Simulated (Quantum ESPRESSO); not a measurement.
# BN (F-43m): modes at Γ and the response to a field, part 2 of 2

Aim: the zone-centre modes of BN (F-43m).

Quantum ESPRESSO 7.5; DFT LDA, scalar-relativistic, plane waves, PseudoDojo norm-conserving pseudopotentials.

So far. Step 2 (A first look): A gap of 4.4 eV opens on this mesh, so the crystal is taken as an insulator; the start stands at -14 GPa. Step 4 (Ground state): The cell stands at 0.028 GPa, close enough for phonons.

**5. Linear response at Γ**

At q = 0 one unit cell holds all displacements; symmetry groups them into irreducible representations that are solved one by one. The response to a field gives ε∞ and the Born charges, which polar modes need.

ph.in reads:

```
phonons
 &inputph
    prefix='x',
    outdir='./tmp',
    fildyn='g.dyn',
    tr2_ph=1.0d-18,
    epsil=.true.,
 /
0.000000000000 0.000000000000 0.000000000000
```

Started as:

```console
> OMP_NUM_THREADS=1 mpirun -n 4 ph.x -nk 4 -in ph.in > ph.out
```

Log:

```text
[banners, grids, parts of the stress and lines that vanish by symmetry left out]
[banner, memory and clock lines left out]
Program PHONON v.7.5

     ./tmp/x.save/

     IMPORTANT: XC functional enforced from input :
     Exchange-correlation= PW
                           (   1   4   0   0   0   0   0)
     Any further DFT definition will be discarded
     Please, verify this is what you really want

     G-vector sticks info

     Reading collected, re-writing distributed wavefunctions in ./tmp/

     Number and degeneracy of irreps per q-point
       N         xq(1)         xq(2)         xq(3)   N irreps
       1   0.000000000   0.000000000   0.000000000       2
        3   3

     Calculation of q =    0.0000000   0.0000000   0.0000000

     phonons

     bravais-lattice index     =            2
     lattice parameter (alat)  =       6.7678  a.u.
     unit-cell volume          =      77.4964 (a.u.)^3
     number of atoms/cell      =            2
     number of atomic types    =            2
     kinetic-energy cut-off    =      92.0000  Ry
     charge density cut-off    =     368.0000  Ry
     convergence threshold     =      1.0E-18
     beta                      =       0.7000
     number of iterations used =            4
     Exchange-correlation= PW
                           (   1   4   0   0   0   0   0)

     celldm(1)=    6.76779  celldm(2)=    0.00000  celldm(3)=    0.00000
     celldm(4)=    0.00000  celldm(5)=    0.00000  celldm(6)=    0.00000

     crystal axes: (cart. coord. in units of alat)
               a(1) = ( -0.5000  0.0000  0.5000 )
               a(2) = (  0.0000  0.5000  0.5000 )
               a(3) = ( -0.5000  0.5000  0.0000 )

     reciprocal axes: (cart. coord. in units 2 pi/alat)
               b(1) = ( -1.0000 -1.0000  1.0000 )
               b(2) = (  1.0000  1.0000  1.0000 )
               b(3) = ( -1.0000  1.0000 -1.0000 )

     Atoms inside the unit cell:

     Cartesian axes

     site n.  atom      mass           positions (alat units)
        1  B      10.8100   tau(    1) = (    0.00000    0.00000    0.00000  )
        2  N      14.0070   tau(    2) = (   -0.75000    0.75000    0.75000  )

     Computing dynamical matrix for
                    q = (   0.0000000   0.0000000   0.0000000 )

     25 Sym.Ops. (with q -> -q+G )

     G cutoff =  426.9551  (   9257 G-vectors)     FFT grid: ( 30, 30, 30)
     number of k points=    72
                       cart. coord. in units 2pi/alat
        k(    1) = (   0.0000000   0.0000000   0.0000000), wk =   0.0011574
        k(    2) = (  -0.0833333   0.0833333  -0.0833333), wk =   0.0092593
        k(    3) = (  -0.1666667   0.1666667  -0.1666667), wk =   0.0092593
        [... further k-points left out ...]

     PseudoPot. # 1 for B  read from file:
     ./pseudo/B.upf
     Pseudo is Norm-conserving + core correction, Zval =  3.0
     Using radial grid of 1498 points,  4 beta functions with:
                l(1) =   0
                l(2) =   0
                l(3) =   1
                l(4) =   1

     PseudoPot. # 2 for N  read from file:
     ./pseudo/N.upf
     Pseudo is Norm-conserving + core correction, Zval =  5.0
     Using radial grid of 1058 points,  4 beta functions with:
                l(1) =   0
                l(2) =   0
                l(3) =   1
                l(4) =   1

     Mode symmetry, T_d (-43m)  point group:

     Electric field:
     Dielectric constant
     Born effective charges as d Force / d E

     Atomic displacements:
     There are    2 irreducible representations

     Representation     1      3 modes -  To be done

     Representation     2      3 modes -  To be done

     Alpha used in Ewald sum =   2.8000

     Electric Fields Calculation

      iter #   1   av.it.:   6.1
      thresh= 1.000E-02 alpha_mix =  0.700 |ddv_scf|^2 =  1.819E-08

      iter #   2   av.it.:  10.8
      thresh= 1.349E-05 alpha_mix =  0.700 |ddv_scf|^2 =  1.798E-10

      iter #   3   av.it.:  11.2
      thresh= 1.341E-06 alpha_mix =  0.700 |ddv_scf|^2 =  9.531E-12

      iter #   4   av.it.:  11.3
      thresh= 3.087E-07 alpha_mix =  0.700 |ddv_scf|^2 =  3.356E-14

      iter #   5   av.it.:  10.5
      thresh= 1.832E-08 alpha_mix =  0.700 |ddv_scf|^2 =  7.849E-17

      iter #   6   av.it.:  10.9
      thresh= 8.860E-10 alpha_mix =  0.700 |ddv_scf|^2 =  5.569E-19

     End of electric fields calculation

          Dielectric constant in cartesian axis

          (       4.506765575      -0.000000000      -0.000000000 )
          (      -0.000000000       4.506765575      -0.000000000 )
          (      -0.000000000      -0.000000000       4.506765575 )

          Effective charges (d Force / dE) in cartesian axis without acoustic sum rule applied (asr)

           atom    1  B     Mean Z*:        1.87837
      Ex  (        1.87837       -0.00000        0.00000 )
      Ey  (       -0.00000        1.87837       -0.00000 )
      Ez  (        0.00000       -0.00000        1.87837 )
           atom    2  N     Mean Z*:       -1.87840
      Ex  (       -1.87840        0.00000       -0.00000 )
      Ey  (        0.00000       -1.87840       -0.00000 )
      Ez  (       -0.00000       -0.00000       -1.87840 )

          Effective charges Sum: Mean:       -0.00003
             -0.00003        0.00000       -0.00000
              0.00000       -0.00003       -0.00000
             -0.00000       -0.00000       -0.00003

          Effective charges (d Force / dE) in cartesian axis with asr applied:
           atom    1  B     Mean Z*:        1.87838
      E*x (        1.87838       -0.00000        0.00000 )
      E*y (       -0.00000        1.87838        0.00000 )
      E*z (        0.00000        0.00000        1.87838 )
           atom    2  N     Mean Z*:       -1.87838
      E*x (       -1.87838        0.00000       -0.00000 )
      E*y (        0.00000       -1.87838       -0.00000 )
      E*z (       -0.00000       -0.00000       -1.87838 )

     Representation #   1 modes #   1   2   3

     Self-consistent Calculation

      iter #   1   av.it.:   7.6
      thresh= 1.000E-02 alpha_mix =  0.700 |ddv_scf|^2 =  8.613E-07

      iter #   2   av.it.:  11.1
      thresh= 9.281E-05 alpha_mix =  0.700 |ddv_scf|^2 =  2.586E-09

      iter #   3   av.it.:  11.1
      thresh= 5.086E-06 alpha_mix =  0.700 |ddv_scf|^2 =  1.810E-10

      iter #   4   av.it.:  11.2
      thresh= 1.345E-06 alpha_mix =  0.700 |ddv_scf|^2 =  9.643E-13

      iter #   5   av.it.:  11.0
      thresh= 9.820E-08 alpha_mix =  0.700 |ddv_scf|^2 =  1.058E-14

      iter #   6   av.it.:  11.0
      thresh= 1.029E-08 alpha_mix =  0.700 |ddv_scf|^2 =  1.751E-17

      iter #   7   av.it.:  10.7
      thresh= 4.184E-10 alpha_mix =  0.700 |ddv_scf|^2 =  9.315E-19

     End of self-consistent calculation

     Convergence has been achieved

     Representation #   2 modes #   4   5   6

     Self-consistent Calculation

      iter #   1   av.it.:   6.4
      thresh= 1.000E-02 alpha_mix =  0.700 |ddv_scf|^2 =  2.639E-08

      iter #   2   av.it.:  11.0
      thresh= 1.625E-05 alpha_mix =  0.700 |ddv_scf|^2 =  5.866E-10

      iter #   3   av.it.:  10.9
      thresh= 2.422E-06 alpha_mix =  0.700 |ddv_scf|^2 =  1.133E-11

      iter #   4   av.it.:  10.9
      thresh= 3.366E-07 alpha_mix =  0.700 |ddv_scf|^2 =  2.363E-13

      iter #   5   av.it.:  10.9
      thresh= 4.861E-08 alpha_mix =  0.700 |ddv_scf|^2 =  6.257E-16

      iter #   6   av.it.:  11.6
      thresh= 2.501E-09 alpha_mix =  0.700 |ddv_scf|^2 =  1.115E-18

      iter #   7   av.it.:  10.6
      thresh= 1.056E-10 alpha_mix =  0.700 |ddv_scf|^2 =  8.313E-20

     End of self-consistent calculation

     Convergence has been achieved

     Number of q in the star =    1
     List of q in the star:
          1   0.000000000   0.000000000   0.000000000

          Dielectric constant in cartesian axis

          (       4.506765575      -0.000000000      -0.000000000 )
          (      -0.000000000       4.506765575      -0.000000000 )
          (      -0.000000000      -0.000000000       4.506765575 )

          Effective charges (d Force / dE) in cartesian axis without acoustic sum rule applied (asr)

           atom    1  B     Mean Z*:        1.87837
      Ex  (        1.87837       -0.00000        0.00000 )
      Ey  (       -0.00000        1.87837       -0.00000 )
      Ez  (        0.00000       -0.00000        1.87837 )
           atom    2  N     Mean Z*:       -1.87840
      Ex  (       -1.87840        0.00000       -0.00000 )
      Ey  (        0.00000       -1.87840       -0.00000 )
      Ez  (       -0.00000       -0.00000       -1.87840 )

          Effective charges Sum: Mean:       -0.00003
             -0.00003        0.00000       -0.00000
              0.00000       -0.00003       -0.00000
             -0.00000       -0.00000       -0.00003

          Effective charges (d Force / dE) in cartesian axis with asr applied:
           atom    1  B     Mean Z*:        1.87838
      E*x (        1.87838       -0.00000        0.00000 )
      E*y (       -0.00000        1.87838        0.00000 )
      E*z (        0.00000        0.00000        1.87838 )
           atom    2  N     Mean Z*:       -1.87838
      E*x (       -1.87838        0.00000       -0.00000 )
      E*y (        0.00000       -1.87838       -0.00000 )
      E*z (       -0.00000       -0.00000       -1.87838 )

     Diagonalizing the dynamical matrix

     q = (    0.000000000   0.000000000   0.000000000 )

 **************************************************************************
     freq (    1) =      -0.069484 [THz] =      -2.317753 [cm-1]
     freq (    2) =      -0.069484 [THz] =      -2.317753 [cm-1]
     freq (    3) =      -0.069484 [THz] =      -2.317753 [cm-1]
     freq (    4) =      32.036583 [THz] =    1068.625394 [cm-1]
     freq (    5) =      32.036583 [THz] =    1068.625394 [cm-1]
     freq (    6) =      32.036583 [THz] =    1068.625394 [cm-1]
 **************************************************************************

     Mode symmetry, T_d (-43m)  point group:

     freq (   1-   3) =         -2.3  [cm-1]   --> T_2  G_15 P_4   I+R
     freq (   4-   6) =       1068.6  [cm-1]   --> T_2  G_15 P_4   I+R
```

Wall time 25 s (4 MPI ranks of Arm Neoverse V2, shared host); 98 s of CPU time.

This step gave:

```
miss of the charge sum rule                                       : 3.00e-5 e
largest acoustic frequency at the zone centre before the sum rule : -2.32 cm⁻¹
highest optical zone-centre mode (no LO-TO term)                  : 1069 cm⁻¹
lowest optical zone-centre mode                                   : 1069 cm⁻¹
mean high-frequency dielectric constant                           : 4.507
largest Born charge in size (third of the trace)                  : 1.878 e
```

Born charge (rows field, columns displacement), before the sum rule (e), principal values of the symmetric part by kind of site:

```
atom  atoms with these values    low  middle   high   mean
  B1                        1   1.88    1.88   1.88   1.88
  N2                        1  -1.88   -1.88  -1.88  -1.88
```

In full for N2:

```
-1.88  0.00  0.00
 0.00 -1.88  0.00
 0.00  0.00 -1.88
```

High-frequency dielectric tensor:

```
4.51 0.00 0.00
0.00 4.51 0.00
0.00 0.00 4.51
```

The acoustic modes at Γ come out as far as 2.3 cm⁻¹ from zero, where they should vanish, a small numerical error; the Born charges miss their sum rule by 3.0e-5 e, which is good.

**6. Modes with the sum rule**

A rigid shift of the crystal must cost nothing, but grids and finite bases break this; the acoustic sum rule is imposed before the matrix is diagonalised again. With Born charges the intensities follow, and the static dielectric tensor.

dynmat.in reads:

```
 &input
    fildyn='g.dyn',
    asr='simple',
    fileig='dynmat.eig',
    lperm=.true.,
 /
```

Started as:

```console
> dynmat.x -in dynmat.in > dynmat.out
```

Log:

```text
[banner, memory and clock lines left out]
Program DYNMAT v.7.5

     Reading Dynamical Matrix from file g.dyn
     ...Force constants read
     ...epsilon and Z* read
     A direction for q was not specified:TO-LO splitting will be absent

     Polarizability (A^3 units)
     multiply by 0.461059 for Clausius-Mossotti correction
         3.204657   -0.000000   -0.000000
        -0.000000    3.204657   -0.000000
        -0.000000   -0.000000    3.204657

     IR activities are in (D/A)^2/amu units

# mode   [cm-1]    [THz]      IR
    1      0.00    0.0000    0.0000
    2      0.00    0.0000    0.0000
    3      0.00    0.0000    0.0000
    4   1068.63   32.0366   13.3418
    5   1068.63   32.0366   13.3418
    6   1068.63   32.0366   13.3418

Electronic dielectric permittivity tensor (relative, adimensional)
         4.506766   -0.000000   -0.000000
        -0.000000    4.506766   -0.000000
        -0.000000   -0.000000    4.506766

 ... with zone-center polar mode contributions
         6.676626    0.000000    0.000000
         0.000000    6.676626    0.000000
         0.000000    0.000000    6.676626
```

Run time: 0.47 s. Hardware: 1 thread.

This step gave:

- mean static dielectric constant: 6.677

Unit eigenvectors of the mass-weighted matrix after the sum rule; no LO-TO term. The modes at Γ (shares of kinetic energy by element, %):

```
mode  frequency (cm⁻¹)  symmetry  B %  N %
   1               0.0  acoustic   44   56
   2               0.0  acoustic   44   56
   3               0.0  acoustic   44   56
   4            1068.6        T2   56   44
   5            1068.6        T2   56   44
   6            1068.6        T2   56   44
```

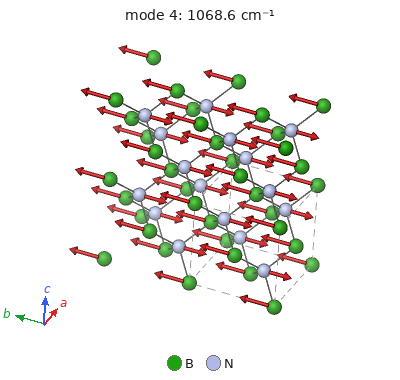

Displacement patterns of mode 4 at Γ; arrows are exaggerated. Bonds to atoms that aren't drawn are left out. 1×2×2 conventional cells are drawn. Some periodic images of atoms are drawn too.

Degenerate modes summed, no LO-TO term. Lines of the infrared spectrum (strongest = 100):

```
position (cm⁻¹)  lines merged  label  IR intensity, relative
           1069             3     T2                     100
```

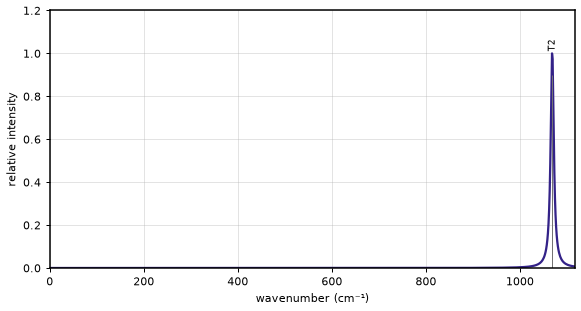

The infrared spectrum, broadened with Lorentzians of width 8 cm⁻¹; bars mark the lines.

Static dielectric tensor (ions relaxed, fixed cell):

```
6.68 0.00 0.00
0.00 6.68 0.00
0.00 0.00 6.68
```

The rule moves no optical mode by more than 0.1 cm⁻¹.

**7. The LO-TO splitting (1 0 0)**

A longitudinal polar mode sets up a macroscopic field that stiffens it; the term hangs on the direction from which q goes to zero.

dynmat.in reads:

```
 &input
    fildyn='g.dyn',
    asr='simple',
    fileig='dynmat.eig',
    q(1)=1.0,
    q(2)=0.0,
    q(3)=0.0,
 /
```

Started as:

```console
> dynmat.x -in dynmat.in > dynmat.out
```

Log:

```text
[banner, memory and clock lines left out]
Program DYNMAT v.7.5

     Reading Dynamical Matrix from file g.dyn
     ...Force constants read
     ...epsilon and Z* read

     Polarizability (A^3 units)
     multiply by 0.461059 for Clausius-Mossotti correction
         3.204657   -0.000000   -0.000000
        -0.000000    3.204657   -0.000000
        -0.000000   -0.000000    3.204657

     IR activities are in (D/A)^2/amu units

# mode   [cm-1]    [THz]      IR
    1     -0.00   -0.0000    0.0000
    2      0.00    0.0000    0.0000
    3      0.00    0.0000    0.0000
    4   1068.63   32.0366   13.3418
    5   1068.63   32.0366   13.3418
    6   1300.69   38.9936   13.3418
```

Wall time 0.46 s (1 thread).

This step gave:

```
highest mode moved by the LO-TO term : 1301 cm⁻¹
```

Zone-centre frequencies as printed; negative means imaginary. Modes:

```
mode  frequency (cm⁻¹)
   1                 0
   2                 0
   3                 0
   4              1069
   5              1069
   6              1301
```

The field moves one mode, from 1069 to 1301 cm⁻¹; the others stay.

**8. Summary of results**

- volume per atom: 5.74 Å³
- gap on the k-mesh: 4.46 eV
- highest optical zone-centre mode (no LO-TO term): 1069 cm⁻¹
- highest mode moved by the LO-TO term: 1301 cm⁻¹
- mean high-frequency dielectric constant: 4.51
- largest Born charge in size (third of the trace): 1.88 e
- mean static dielectric constant: 6.68
- imaginary optical modes at the zone centre (no q mesh in this session): none

In words: At the LDA level the optical modes of BN (F-43m) at the zone centre (no LO-TO term) lie at 1069 cm⁻¹. Along the directions run, the highest mode that the macroscopic field moves lies at 1301 cm⁻¹. Lattice motion raises the mean dielectric constant from 4.507 to 6.677. The Lyddane-Sachs-Teller relation holds: (ωLO/ωTO)² is 1.48 and ε₀/ε∞ is 1.48. These are harmonic frequencies at zero temperature: anharmonic shifts and linewidths and thermal expansion are left out. The structure comes from a database and need not be the phase that is stable at ambient conditions.

[Host names and launcher messages were left out of these logs when they were recorded.]

[Logs are printed without paths, hosts, clocks, repeated set-up lines and the standing remarks that a program may print on its own settings, such as how far it seeks lower states.]

[Hosts, paths, dates, database ids (printed as entryN), source tags and the programs' standing remarks are cut or masked in the printed files.]
